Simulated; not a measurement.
# Rb2CuPbN6O12: a single-point run

Wanted: field gradients for Rb2CuPbN6O12.

Computed with an electronic-structure code (DFT, PBE, plane-wave PAW, default files, scalar-relativistic, unless a step's input says otherwise).

## 1. The structure to begin with

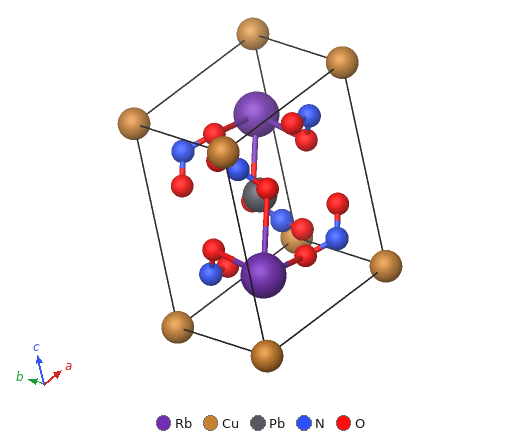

Start, viewed slightly off an axis; rubidium purple, copper orange, lead dark grey, nitrogen blue, oxygen red. Atoms on the faces are drawn again on the opposite ones.

Structure file:

```cif
data_structure
_symmetry_space_group_name_H-M 'Fmmm'
_symmetry_Int_Tables_number 69
_cell_length_a 10.6113
_cell_length_b 10.8196
_cell_length_c 10.8296
_cell_angle_alpha 90.000
_cell_angle_beta 90.000
_cell_angle_gamma 90.000
_cell_volume 1243.35
loop_
_atom_site_label
_atom_site_type_symbol
_atom_site_symmetry_multiplicity
_atom_site_Wyckoff_symbol
_atom_site_fract_x
_atom_site_fract_y
_atom_site_fract_z
_atom_site_occupancy
Rb1 Rb 8 f 0.75000 0.25000 0.25000 1
Cu1 Cu 4 a 0.00000 0.00000 0.00000 1
Pb1 Pb 4 b 0.50000 0.00000 0.00000 1
N1 N 8 h 0.50000 0.70114 0.00000 1
N2 N 8 g 0.80560 0.00000 0.00000 1
N3 N 8 i 0.00000 0.00000 0.19998 1
O1 O 16 n 0.90071 0.00000 0.26217 1
O2 O 16 m 0.50000 0.76136 0.09747 1
O3 O 16 o 0.74496 0.09809 0.00000 1
```

## 2. Running it

input.yaml reads:

```yaml
crystal:
  lattice:
    - [0.0, 5.4098, 5.4148]
    - [5.30565, 0.0, 5.4148]
    - [5.30565, 5.4098, 0.0]
  atoms:
    - { symbol: Rb, position: [0.75, 0.75, 0.75] }
    - { symbol: Rb, position: [0.25, 0.25, 0.25] }
    - { symbol: Cu, position: [0.0, 0.0, 0.0], spin: 1.0 }
    - { symbol: Pb, position: [0.5, 0.5, 0.5] }
    - { symbol: "N", position: [0.20114, 0.79886, 0.20114] }
    - { symbol: "N", position: [0.79886, 0.20114, 0.79886] }
    - { symbol: "N", position: [0.1944, 0.8056, 0.8056] }
    - { symbol: "N", position: [0.8056, 0.1944, 0.1944] }
    - { symbol: "N", position: [0.19998, 0.19998, 0.80002] }
    - { symbol: "N", position: [0.80002, 0.80002, 0.19998] }
    - { symbol: O, position: [0.36146, 0.16288, 0.63854] }
    - { symbol: O, position: [0.83712, 0.63854, 0.16288] }
    - { symbol: O, position: [0.16288, 0.36146, 0.83712] }
    - { symbol: O, position: [0.63854, 0.83712, 0.36146] }
    - { symbol: O, position: [0.35883, 0.83611, 0.16389] }
    - { symbol: O, position: [0.64117, 0.16389, 0.83611] }
    - { symbol: O, position: [0.83611, 0.35883, 0.64117] }
    - { symbol: O, position: [0.16389, 0.64117, 0.35883] }
    - { symbol: O, position: [0.35313, 0.64687, 0.84305] }
    - { symbol: O, position: [0.15695, 0.84305, 0.64687] }
    - { symbol: O, position: [0.64687, 0.35313, 0.15695] }
    - { symbol: O, position: [0.84305, 0.15695, 0.35313] }
  symmetry: { detect: false }
magnetization:
  spin_polarized: true
kpoints:
  mp_grid: { grid: [6, 6, 6] }
scf:
  occupations: { method: fermi_dirac, width: 0.05 }
hamiltonian:
  xc: pbe
  pseudopotentials: { kind: paw }
output:
  forces: true
  stress: true
  populations: true
  efg:
    quadrupole_moments_barn: { Rb: 0.1335, Cu: -0.22, "N": 0.02044, O: -0.02558 }
    contact_densities: true
  write_density: true
  write_potential: true
  elf: true
  volumetric_format: npy
```

Launch:

```console
$ dft run input.yaml --threads 4 --pin off --max-ram 8192MiB --backend cpu --events-out ev --progress --plain --runs-dir out
```

The log of the run:

```text
Warning: RAYON_NUM_THREADS=4 ignored (pool sized by the plan → 4); use --threads N
Rb, Pb: output.efg is read without spin–orbit coupling, which moves field gradients at and beside such atoms by some per cent and up to a factor of two; PAW files take it under magnetization.noncollinear and magnetization.spin_orbit
Engine: dft, aarch64-unknown-linux-gnu
Pseudopotentials: kind: paw
Pseudopotential: Rb, paw, valence charge 9, recommended cutoff 420 eV (normal), Rb.paw
Pseudopotential: Cu, paw, valence charge 19, recommended cutoff 420 eV (normal), Cu.paw
Pseudopotential: Pb, paw, valence charge 14, recommended cutoff 420 eV (normal), Pb.paw
Pseudopotential: N, paw, valence charge 5, recommended cutoff 420 eV (normal), N.paw
Pseudopotential: O, paw, valence charge 6, recommended cutoff 420 eV (normal), O.paw
Functional definition: PBE
  parameter kappa = 0.804
  parameter beta = 0.06672455060314922
  exchange = pbe_x(kappa = kappa, mu = beta*pi^2/3)
  correlation = pbe_c(beta = beta)
Crystal: 22 atoms, lattice volume = 310.837 Å³
Basis set: ecut = 420 eV, 6093 PW (Γ), exchange–correlation on 108×108×108 points (8 copies of the dense FFT grid, shifted against one another)
Bands: 99, of which v1, the nominal top of the filled ones, is band 77 counted from 1 (76 counted from 0)
Symmetry: 1 space group operations
k-points: 112 of 216 (time reversal used)
Non-local potential: Rb, projectors of the file, l = 0: 3, l = 1: 2, l = 2: 2
Non-local potential: Cu, projectors of the file, l = 0: 3, l = 1: 2, l = 2: 3, l = 3: 1
Non-local potential: Pb, projectors of the file, l = 0: 2, l = 1: 2, l = 2: 2, l = 3: 2
Non-local potential: N, projectors of the file, l = 0: 2, l = 1: 2, l = 2: 1
Non-local potential: O, projectors of the file, l = 0: 2, l = 1: 2, l = 2: 1
PAW form: soft (Blöchl's): semilocal exchange-correlation on the pseudo side does not see the compensation charge
PAW one-centre angular grid: Rb, 110 points (default); XC on 64 Gauss nodes
PAW one-centre angular grid: Cu, 590 points (default); XC on 64 Gauss nodes
PAW one-centre angular grid: Pb, 590 points (default); XC on 64 Gauss nodes
PAW one-centre angular grid: N, 110 points (default); XC on 64 Gauss nodes
PAW one-centre angular grid: O, 110 points (default); XC on 64 Gauss nodes
Initial density: superposition of atomic densities (chi_scale 0.1, normalization cell, long waves kept (reshape's long-wave potential 0.05 eV rms))
Starting moments: Σ|m| = 1 μB on 1 of 22 sites
Initial wavefunctions: pseudopotential atomic-orbital guess
Functional: x = pbe(κ = 0.804, μ = 0.2195149727645171), c = pbe(β = 0.06672455060314922)
SCF iter   1: F=—  HF=-34173.694623 eV  |F-HF|=—  |Δ(HF+E_count)|=         —  Δρ=7.56e-2 (↑4.18e-2 ↓7.56e-2)  dr2=3.32e1  dr2_m=2.11e0  M=0.062 μB ∫|m|=0.080 μB  β_m=0.30  ethr=3.10e-3  ⟨swp⟩=6.6  Hψ=91687  notcnv=0  defer=1089
preconditioner: auto → Kerker (q_TF=auto, 2.424 Å⁻¹)  [metal: Δε(μ)=0.025 eV  Ē_g=15.215 eV  σ=0.050 eV  W_gap=0.13  n_scr=64 (ndim 8)  ℏωp=25.0 eV  f_vac=0.006  D(μ)=4.34/eV (n_scr^D=14)]
spin=Collinear: Kerker preconditioning applied to the charge; magnetization (m = ρ↑ − ρ↓) channel mixes plain (no charge-response kernel on spin).
SCF iter   2: F=—  HF=-34167.792950 eV  |F-HF|=—  |Δ(HF+E_count)|=    5.90e0  Δρ=4.10e-2 (↑3.11e-2 ↓4.10e-2)  dr2=1.38e1  dr2_m=8.70e-1  M=0.229 μB ∫|m|=0.248 μB  β_m=0.30  ethr=3.10e-3  ⟨swp⟩=3.0  Hψ=49261  notcnv=0  defer=3584
SCF iter   3: F=—  HF=-34164.464725 eV  |F-HF|=—  |Δ(HF+E_count)|=    3.33e0  Δρ=2.17e-2 (↑2.17e-2 ↓1.71e-2)  dr2=3.84e0  dr2_m=6.63e-2  M=0.703 μB ∫|m|=0.725 μB  β_m=0.30  ethr=3.10e-3  ⟨swp⟩=2.0  Hψ=38066  notcnv=0  defer=3584
SCF iter   4: F=—  HF=-34164.916314 eV  |F-HF|=—  |Δ(HF+E_count)|=   4.52e-1  Δρ=3.52e-2 (↑1.33e-2 ↓3.52e-2)  dr2=6.14e0  dr2_m=3.71e-1  M=0.255 μB ∫|m|=0.280 μB  β_m=0.30  ethr=2.51e-3  ⟨swp⟩=3.0  Hψ=45257  notcnv=0  defer=3584
SCF iter   5: F=—  HF=-34163.500421 eV  |F-HF|=—  |Δ(HF+E_count)|=    1.42e0  Δρ=6.80e-3 (↑6.13e-3 ↓6.80e-3)  dr2=6.15e-1  dr2_m=1.30e-2  M=0.736 μB ∫|m|=0.757 μB  β_m=1.00  ethr=2.51e-3  ⟨swp⟩=2.0  Hψ=43904  notcnv=0  defer=3584
SCF iter   6: F=—  HF=-34163.376883 eV  |F-HF|=—  |Δ(HF+E_count)|=   1.24e-1  Δρ=1.30e-2 (↑3.72e-3 ↓1.30e-2)  dr2=7.40e-1  dr2_m=9.81e-2  M=0.950 μB ∫|m|=0.994 μB  β_m=1.00  ethr=4.02e-4  ⟨swp⟩=2.0  Hψ=43904  notcnv=0  defer=3584
SCF iter   7: F=—  HF=-34163.248474 eV  |F-HF|=—  |Δ(HF+E_count)|=   1.28e-1  Δρ=3.81e-3 (↑3.32e-3 ↓3.81e-3)  dr2=2.28e-1  dr2_m=7.58e-4  M=0.987 μB ∫|m|=1.042 μB  β_m=1.00  ethr=4.02e-4  ⟨swp⟩=2.0  Hψ=19911  notcnv=0  defer=3584
SCF iter   8: F=—  HF=-34163.282657 eV  |F-HF|=—  |Δ(HF+E_count)|=   3.42e-2  Δρ=7.63e-3 (↑2.00e-3 ↓7.63e-3)  dr2=1.71e-1  dr2_m=3.04e-2  M=0.966 μB ∫|m|=1.025 μB  β_m=0.30  ethr=1.49e-4  ⟨swp⟩=4.0  Hψ=44449  notcnv=0  defer=2952
SCF iter   9: F=—  HF=-34163.291206 eV  |F-HF|=—  |Δ(HF+E_count)|=   8.55e-3  Δρ=4.33e-3 (↑1.17e-3 ↓4.33e-3)  dr2=6.28e-2  dr2_m=1.22e-2  M=0.970 μB ∫|m|=1.032 μB  β_m=1.00  ethr=1.12e-4  ⟨swp⟩=2.0  Hψ=25229  notcnv=0  defer=2952
SCF iter  10: F=—  HF=-34163.285009 eV  |F-HF|=—  |Δ(HF+E_count)|=   6.20e-3  Δρ=1.68e-3 (↑1.02e-3 ↓1.68e-3)  dr2=7.12e-3  dr2_m=3.14e-3  M=0.984 μB ∫|m|=1.051 μB  β_m=1.00  ethr=4.10e-5  ⟨swp⟩=2.1  Hψ=28859  notcnv=0  defer=2952
[... 3 lines left out ...]
spin-set hold released at iteration 12 (site moments contracting): the magnetisation degrees of freedom join the quasi-Newton model from the next iteration; the mixer history was flushed
[... 1 line left out ...]
SCF iter  14: F=—  HF=-34163.294298 eV  |F-HF|=—  |Δ(HF+E_count)|=   1.53e-3  Δρ=1.26e-3 (↑5.33e-4 ↓1.26e-3)  dr2=8.30e-3  dr2_m=4.25e-4  M=0.993 μB ∫|m|=1.063 μB  β_m=0.18  ethr=1.19e-6  ⟨swp⟩=2.0  Hψ=36561  notcnv=0  defer=2955  recentre
SCF iter  15: F=—  HF=-34163.293408 eV  |F-HF|=—  |Δ(HF+E_count)|=   8.90e-4  Δρ=2.04e-4 (↑2.04e-4 ↓1.54e-4)  dr2=6.38e-4  dr2_m=3.45e-5  M=0.991 μB ∫|m|=1.060 μB  β_m=0.39  ethr=1.19e-6  ⟨swp⟩=2.0  Hψ=36475  notcnv=0  defer=2955
SCF iter  16: F=—  HF=-34163.293446 eV  |F-HF|=—  |Δ(HF+E_count)|=   3.75e-5  Δρ=9.73e-5 (↑6.66e-5 ↓9.73e-5)  dr2=1.93e-4  dr2_m=4.36e-6  M=0.992 μB ∫|m|=1.062 μB  β_m=0.69  ethr=4.17e-7  ⟨swp⟩=2.0  Hψ=35797  notcnv=0  defer=2955
SCF iter  17: F=—  HF=-34163.293446 eV  |F-HF|=—  |Δ(HF+E_count)|=   1.92e-7  Δρ=7.92e-5 (↑4.95e-5 ↓7.92e-5)  dr2=1.13e-4  dr2_m=2.32e-6  M=0.992 μB ∫|m|=1.062 μB  β_m=0.83  ethr=1.26e-7  ⟨swp⟩=2.0  Hψ=22592  notcnv=0  defer=2955
SCF iter  18: F=—  HF=-34163.293422 eV  |F-HF|=—  |Δ(HF+E_count)|=   2.41e-5  Δρ=5.37e-5 (↑3.59e-5 ↓5.37e-5)  dr2=3.06e-5  dr2_m=7.80e-7  M=0.992 μB ∫|m|=1.062 μB  β_m=0.79  ethr=7.40e-8  ⟨swp⟩=2.0  Hψ=33933  notcnv=0  defer=2955
SCF iter  19: F=—  HF=-34163.293192 eV  |F-HF|=—  |Δ(HF+E_count)|=   2.30e-4  Δρ=4.34e-5 (↑1.54e-5 ↓4.34e-5)  dr2=9.81e-6  dr2_m=9.14e-7  M=0.992 μB ∫|m|=1.062 μB  β_m=0.89  ethr=2.00e-8  ⟨swp⟩=2.0  Hψ=34045  notcnv=0  defer=2955
SCF iter  20: F=—  HF=-34163.293191 eV  |F-HF|=—  |Δ(HF+E_count)|=   9.27e-7  Δρ=1.17e-5 (↑1.11e-5 ↓1.17e-5)  dr2=1.79e-6  dr2_m=2.72e-8  M=0.992 μB ∫|m|=1.062 μB  β_m=0.86  ethr=6.41e-9  ⟨swp⟩=2.0  Hψ=28066  notcnv=0  defer=2955
SCF iter  21: F=—  HF=-34163.293191 eV  |F-HF|=—  |Δ(HF+E_count)|=   1.07e-7  Δρ=1.27e-5 (↑6.98e-6 ↓1.27e-5)  dr2=9.98e-7  dr2_m=5.77e-8  M=0.992 μB ∫|m|=1.062 μB  β_m=0.81  ethr=1.17e-9  ⟨swp⟩=2.0  Hψ=34591  notcnv=0  defer=2955
SCF iter  22: F=—  HF=-34163.293191 eV  |F-HF|=—  |Δ(HF+E_count)|=   3.23e-8  Δρ=3.24e-6 (↑2.58e-6 ↓3.24e-6)  dr2=1.36e-7  dr2_m=3.90e-9  M=0.992 μB ∫|m|=1.062 μB  β_m=0.91  ethr=6.52e-10  ⟨swp⟩=2.0  Hψ=33955  notcnv=0  defer=2955
SCF iter  23: F=—  HF=-34163.293191 eV  |F-HF|=—  |Δ(HF+E_count)|=   4.51e-8  Δρ=6.83e-6 (↑2.77e-6 ↓6.83e-6)  dr2=2.28e-7  dr2_m=1.30e-8  M=0.992 μB ∫|m|=1.062 μB  β_m=0.76  ethr=6.54e-11  ⟨swp⟩=20.8  Hψ=203892  notcnv=0
```

It took 8.2 min on 4 threads of Arm Neoverse V2, shared host.

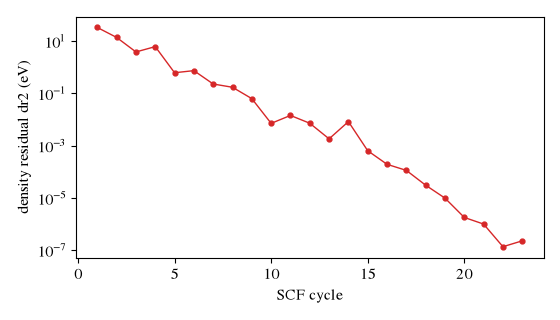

Residual by cycle.

## 3. Diagnosis

The job was cancelled at its limit on wall time.

The size of the job: 22 atoms, 99 bands, 23 SCF cycles over all loops.

Remedy: allow more time or more cores.

## 4. Summary of results

| quantity | value |
| --- | --- |
| ending | out of time, 23 SCF cycles |
| cause | time limit |

What this shows: Nothing from this run should be quoted.
